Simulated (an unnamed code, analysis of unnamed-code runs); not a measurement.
# O_C-V_Si (0) in a 64-atom cell of SiC (F-43m), part 2 of 2

Aim: the structure, spin and electronic states of O_C-V_Si in SiC (F-43m) with charge 0. The model is a cell of 64 host atoms with 1 site emptied and 1 O put on a site of the host.

unnamed code; plane-wave PAW DFT, LDA; relaxation and single points of a defect supercell.

So far: Set-up; Geometry, LDA.

### Step 3. Levels and charges at this geometry

Level of this step: plane-wave PAW DFT, LDA; single point of a neutral defect supercell on the structure relaxed with LDA (unnamed code).

The relaxed structure is kept and the sampling changed to a 2×2×2 shifted mesh. This run also reports how far each state near the gap is spread, and the spin density at the nuclei.

The sampling is now a 2×2×2 shifted mesh.

Input file q0_M2.point/input.yaml:

```yaml
crystal:
  checkpoint: "../q0_M2.relax_smeared.run"
  host: checkpoint
basis:
  ecutwfc: 420
  xc_grid: 2
hamiltonian:
  xc: lda
kpoints:
  mp_grid: { grid: [2, 2, 2], shift: [0.5, 0.5, 0.5] }
magnetization:
  spin_polarized: true
  initial_magnetization: 2
  spin_locking: { lock_magnetization: hard }
scf:
  occupations: { method: fermi_dirac, width: 0.01 }
  max_iter: 100
output:
  forces: true
  eigenvalues: true
  charged_corrections:
    epsilon: 7.01
    static_epsilon: 10.34
    defect_position: [0.5, 0.5, 0.5]
  eigenstates: { localisation: true }
  populations: true
  efg: {}
  band_densities: [{ bands: [v1, v1] }, { bands: [c1, c1] }]
  write_density: true
  write_potential: true
  volumetric_format: npy
  elf: true
checkpoint:
  write: "../q0_M2.point.run"
  compress: false
  write_wavefunctions: false
  write_every: 100000
```

Started as:

```console
$ dft run input.yaml --threads 4 --pin off --max-ram 8478MiB --backend cpu --events-out ev --progress --plain --runs-dir out
```

Numbers of over 12 decimals in the logs are rounded to 6 here.

The log of the run:

```text
[...]
Warning: at least one further symmetry operation maps every atom of the structure, as the run holds it, onto an atom to within 2.57e-5 (fractional), and is not used: no operation is sought that the atoms, as the run holds them, miss by more than 2.00e-5, [...]
crystal.checkpoint: the structure is that of <dir>, a `relax` run, at its step 6: its result, under lda at a charge of 0 e; 63 atoms read, 3 with a starting moment; this run starts in the magnetic order that was found there; [...]
[...]
Crystal: 63 atoms, lattice volume = 649.000 Å³
Basis set: ecut = 420 eV, 12797 PW (Γ), exchange–correlation on 120×120×120 points (8 copies of the dense FFT grid, shifted against one another)
Bands: 191, of which v1, the nominal top of the filled ones, is band 127 counted from 1 (126 counted from 0)
Symmetry: 1 space group operations
[...]
k-points: 4 of 8 (time reversal used)
[...]
Starting moments: Σ|m| = 2 μB on 3 of 63 sites
[...]
SCF iter   1: F=—  HF=-27036.558872 eV  |F-HF|=—  |Δ(HF+E_count)|=         —  Δρ=8.66e-2 (↑7.96e-2 ↓8.66e-2)  dr2=2.44e2  dr2_m=7.69e-1  M=2.000 μB ∫|m|=2.131 μB  β_m=0.30  ethr=3.10e-3  ⟨swp⟩=6.8  Hψ=6651  notcnv=0  defer=341
[...]
SCF iter  12: F=-26968.719451 eV  HF=-26968.719451 eV  |F-HF|=7.45e-9  |Δ(HF+E_count)|=   2.52e-8  Δρ=6.48e-7 (↑4.72e-7 ↓6.48e-7)  dr2=1.25e-8  dr2_m=1.66e-10  M=2.000 μB ∫|m|=2.087 μB  ethr=3.94e-11  ⟨swp⟩=8.0  Hψ=8109  notcnv=0
SCF 1 converged in 12 iterations: F = -26968.719451 eV  dr2 = 1.25e-8
[...]
SCF converged after 12 iterations
Stability checked in part: among states of this total moment the steps that led to this state did not find it unstable. No probe was made; neither looks for a lower state of another moment (fixed_total_moment; see scf.lower_state_search)
Magnetization: 2.0000 μB (128.0000 up, 126.0000 down)
Absolute magnetization: 2.0898 μB (∫|ρ↑−ρ↓|, with the PAW one-centre terms)
[...]
Per-site moments (μB) at R_I (Å): [(6.0517442957226735e-5, 0.770824), (-0.000347913, 0.769161), (-0.000347818, 0.769157), [... 60 left out ...]
Free energy (F): -26968.719451 eV
[...]
Internal energy: -26968.719451 eV  (E = F + TS)
E sigma→0 (E₀):  -26968.719451 eV
Fermi energy:    10.017057 (↑ 10.572651, ↓ 9.746626) eV
[...]
--- Forces (eV/Å), atoms counted from 1 ---
  atom   1  Si    -0.00895121    -0.00867003     0.00939789
  atom   2  Si    -0.00480135     0.00889891    -0.00914289
  [... 5 atoms left out ...]
  atom   8  O      0.10252980     0.10230133    -0.09993176
  [... 18 atoms left out ...]
  atom  27  Si    -0.06109349     0.06435496    -0.03404922
  atom  28  Si    -0.06129465     0.03295751    -0.06466371
  [... 2 atoms left out ...]
  atom  31  C      0.22788143    -0.13151361     0.13187850
  [... 10 atoms left out ...]
  atom  42  Si     0.03218454     0.06414415     0.06173468
  [... 1 atom left out ...]
  atom  44  Si     0.06480469     0.03280056     0.06140339
  [... 1 atom left out ...]
  atom  46  C     -0.13248251    -0.13219761    -0.22521506
  [... 3 atoms left out ...]
  atom  50  Si     0.03303358    -0.06162689    -0.06418326
  atom  51  Si     0.06473659    -0.06122195    -0.03489829
  [... 1 atom left out ...]
  atom  53  C     -0.13203871     0.22847223     0.13166606
  [... 10 atoms left out ...]
  max |Σ_I F_I| component: 6.48e-5 eV/Å
--- PAW observables at the nuclei: V_zz in 10²¹ V/m², potentials from the cell's mean, atoms counted from 1 ---
  [... 14 lines on atoms farther from the defect left out ...]
  atom   8  O  V_zz =   -11.148390   η = 0.0002   by run symmetry: allowed
            electrostatic potential = -622.716742 V   contact ρ = 2123.391621 e/Å³   contact ρ_s (e/Å³): all electrons -0.038486, valence -0.034355
  [... 36 lines on atoms farther from the defect left out ...]
  atom  27  Si V_zz =    -2.248817   η = 0.1710   by run symmetry: allowed
[...]
atom  28  Si V_zz =    -2.249365   η = 0.1701   by run symmetry: allowed
[...]
atom  31  C  V_zz =    +2.196213   η = 0.0257   by run symmetry: allowed
[...]
atom  42  Si V_zz =    -2.249885   η = 0.1710   by run symmetry: allowed
[...]
atom  44  Si V_zz =    -2.249655   η = 0.1708   by run symmetry: allowed
[...]
atom  46  C  V_zz =    +2.194851   η = 0.0260   by run symmetry: allowed
[...]
atom  50  Si V_zz =    -2.249343   η = 0.1702   by run symmetry: allowed
[...]
atom  51  Si V_zz =    -2.249130   η = 0.1710   by run symmetry: allowed
[...]
atom  53  C  V_zz =    +2.196537   η = 0.0258   by run symmetry: allowed
[...]
--- Band table (eV; the first three rows and the last of 8) ---
[...]
[... further k-points left out ...]
--- Löwdin populations: 63 sites ---
  site symbol       q [e]    m [muB]
     0     Si      2.9574    -0.0000
     1     Si      2.9543    -0.0010
  [... 5 atoms left out ...]
     7      O      6.6563     0.0012
  [... 18 atoms left out ...]
    26     Si      2.9491    -0.0072
    27     Si      2.9491    -0.0072
  [... 2 atoms left out ...]
    30      C      4.8590     0.5267
  [... 10 atoms left out ...]
    41     Si      2.9491    -0.0072
  [... 1 atom left out ...]
    43     Si      2.9491    -0.0072
  [... 1 atom left out ...]
    45      C      4.8591     0.5265
  [... 3 atoms left out ...]
    49     Si      2.9491    -0.0072
    50     Si      2.9491    -0.0072
  [... 1 atom left out ...]
    52      C      4.8590     0.5268
  [... 10 atoms left out ...]
  spilling = 0.010064 (of n_electrons = 254.000000)
--- Band densities, each state counted as filled ---
  window                                       electrons  max residual (eV)  cut levels
  bands: [v1, v1]                    1.000000 + 1.000000             3.2e-4           2
  bands: [c1, c1]                    1.000000 + 1.000000             3.7e-4           2
```

It took 2.1 min on 4 threads of Arm Neoverse V2, shared host; peak memory 2.6 GiB.

In the SCF lines HF is the Harris–Foulkes energy and dr2 the Hartree energy of the density residual, in eV; the loop may stop once dr2 is under the threshold and the program's other checks hold. Hψ counts applications of the Hamiltonian.

Under LDA at a 2×2×2 shifted mesh the largest force component on this structure is 0.23 eV/Å, so it isn't at rest in these settings.

From eigenstates.tsv, first k-point; energies on the run's zero. The participation number counts the atoms that a state is spread over, of 63; bands count from 0.

```tsv
spin	band	energy (eV)	occupation	participation	largest share on	share
down	120	8.391	1.00	34.6	C63	0.08
down	121	8.391	1.00	34.6	C63	0.08
down	122	8.603	1.00	42.8	C29	0.04
down	123	8.791	1.00	41.7	C24	0.04
down	124	8.791	1.00	41.7	C60	0.04
down	125	8.941	1.00	9.5	C31	0.18
down	126	10.550	0.00	5.6	C46	0.34
down	127	10.550	0.00	5.6	C53	0.37
down	128	11.289	0.00	48.2	Si12	0.05
down	129	11.529	0.00	58.8	Si20	0.02
down	130	11.529	0.00	58.8	Si3	0.03
up	122	8.426	1.00	11.5	C31	0.16
up	123	8.559	1.00	42.9	C29	0.04
up	124	8.741	1.00	41.2	C61	0.05
up	125	8.742	1.00	41.2	C60	0.04
up	126	9.888	1.00	6.1	C53	0.31
up	127	9.888	1.00	6.1	C46	0.36
up	128	11.251	0.00	47.6	Si12	0.05
up	129	11.506	0.00	58.8	Si4	0.02
up	130	11.506	0.00	58.8	Si3	0.03
up	131	12.544	0.00	49.9	O8	0.04
up	132	12.821	0.00	56.0	Si12	0.03
```

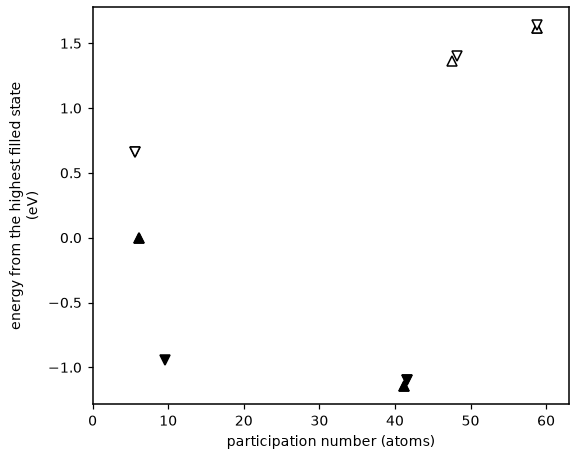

States next to the filling edge at the first k-point: energy against spread. Filled marks are occupied, open marks empty; triangles up and down are the spins.

Under LDA at the first k-point of a 2×2×2 shifted mesh, the highest filled state is spin up, spread over 6 of 63 atoms, and the lowest empty one, 0.66 eV above it, is spin down, spread over 6 of 63 atoms.

Valence electrons by atom (Löwdin), nearest atoms first, with the excess over far atoms of the same element, which can also hold differences between inequivalent host sites (the log counts sites from 0):

```tsv
atom	distance from the centre (Å)	electrons	excess
C53	2.03	4.859	-0.104
C46	2.04	4.859	-0.104
C31	2.04	4.859	-0.104
O8	2.17	6.656	-
Si51	3.03	2.949	-0.010
Si44	3.03	2.949	-0.010
Si50	3.03	2.949	-0.010
Si42	3.03	2.949	-0.010
```

The largest moments in the atoms' spheres: C53 0.27, C31 0.27, C46 0.27, C55 0.03, C29 0.03, C54 0.03 μB.

Isotropic hyperfine couplings from the contact spin densities (Fermi contact term with core polarisation, no dipolar part), the largest:

```tsv
atom	isotope	distance from the centre (Å)	contact spin density (e/Å³)	A (MHz)
C46	13C	2.04	0.481	40.1
C31	13C	2.04	0.481	40.0
C53	13C	2.03	0.481	40.0
Si59	29Si	3.05	-0.149	9.8
Si57	29Si	3.06	-0.149	9.8
Si58	29Si	3.05	-0.149	9.8
C55	13C	4.71	0.0864	7.2
C30	13C	4.72	0.0863	7.2
C54	13C	4.72	0.0863	7.2
C29	13C	4.73	0.0863	7.2
```

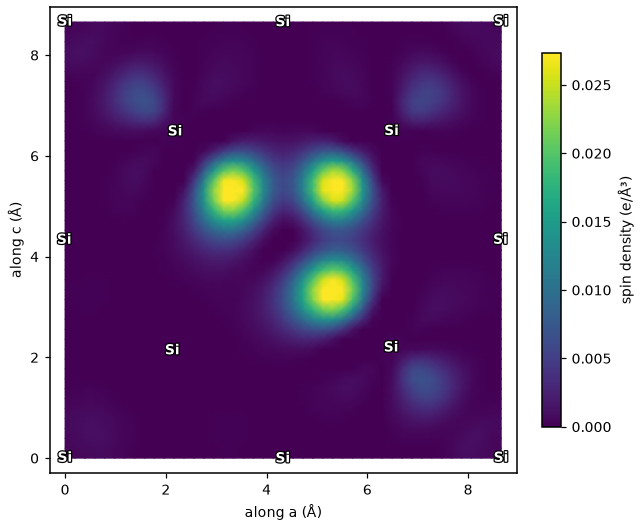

Spin density in the ac plane at fractional y = 0.500, through the centre, with atoms of Si within 0.45 Å of it.

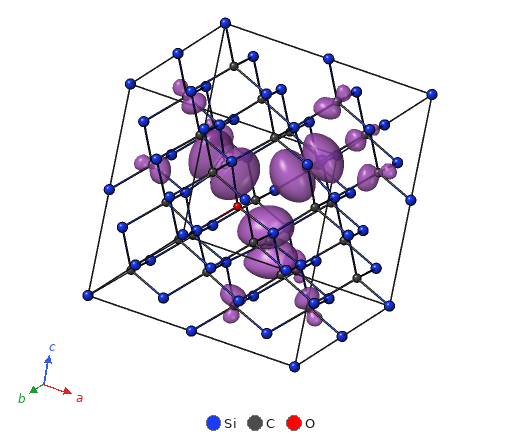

Surface of spin density = 0.016 e/Å³, which holds about 70 % of the integral of its size. Bonds to atoms that aren't drawn are left out.

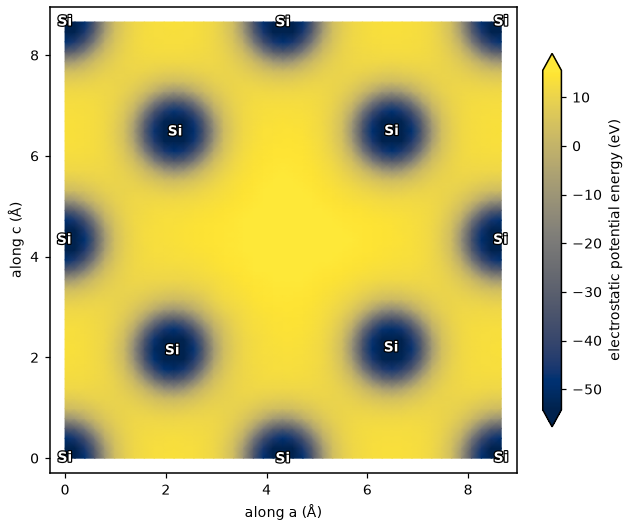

Electrostatic potential energy in the ac plane at fractional y = 0.500, through the centre, with atoms of Si within 0.45 Å of it. With pseudopotentials it is smooth inside the atoms' cores, unlike the true potential.

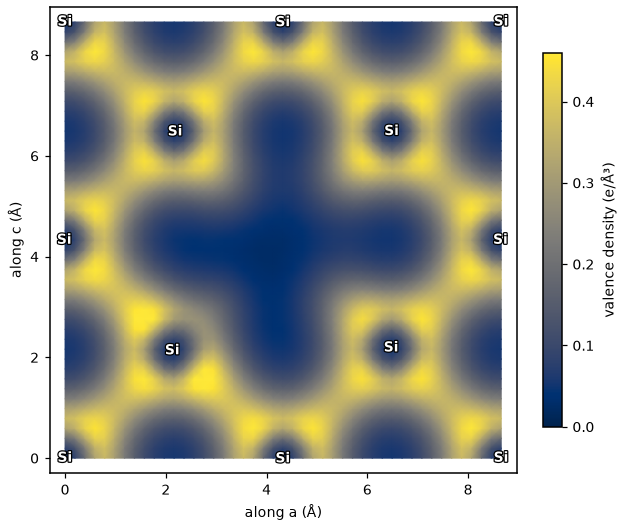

Valence density in the ac plane at fractional y = 0.500, through the centre, with atoms of Si within 0.45 Å of it. It is the smooth field of the valence electrons, not physical close to the nuclei.

From the caveats of place-levels on the LDA run of this state at a 2×2×2 shifted mesh, each cut to its opening words:

- charge 0 (2 μB): it set out from the moments of a save, which an earlier run chose

### Step 4. Summary of results

```json
{
  "charge": "0",
  "total moment": "2.00 μB, locked in the input",
  "energy gained in the first finished relaxation of this state as set up": "3.10 eV, from the randomly displaced start",
  "largest displacement from the ideal sites": "0.30 Å",
  "atoms nearest to the centre": "C 2.03, C 2.04, C 2.04, O 2.17, Si 3.03, Si 3.03, Si 3.03, Si 3.03, Si 3.04, Si 3.04, Si 3.05, Si 3.05, Si 3.06 Å",
  "highest filled state at the first k-point": "spin up, spread over 6 of 63 atoms",
  "lowest empty state at the first k-point": "0.66 eV above it, spin down, spread over 6 of 63 atoms"
}
```

What this shows: At charge 0 the cell relaxes by 3.10 eV from its start (a figure that depends in part on that start) in its first finished relaxation; after the last one (LDA) atoms stand up to 0.30 Å from the ideal sites; at the first k-point the highest filled state is spread over 6 of 63 atoms and the lowest empty one lies 0.66 eV above it. place-levels (LDA) holds charge 0 at 2 μB, and puts (0/−1) at 1.30 eV (with band filling) above the valence top, with a gap of 1.30 eV. The energy fell by 3.097 eV from the randomly displaced start; against the sites as typed, O8 ends farthest off, by 0.30 Å, once the mean shift is taken out. Limits: the images are only 8.7 Å apart; LDA makes the gap too small and tends to spread out bound carriers; force components of up to 0.23 eV/Å remain in a run at the final settings.

[Logs are printed without paths, hosts, clocks, repeated set-up lines and the standing remarks that a program may print on its own settings, such as how far it seeks lower states.]

[Hosts, paths, dates, database ids (printed as entryN), source tags and the programs' standing remarks are cut or masked in the printed files.]

[A defect's name tells the site on which it was built; relaxed atoms can leave that site.]

[For some hosts the program warned that the k-mesh of the response run may be too coarse for force constants and the static dielectric constant; such warnings are not shown here.]
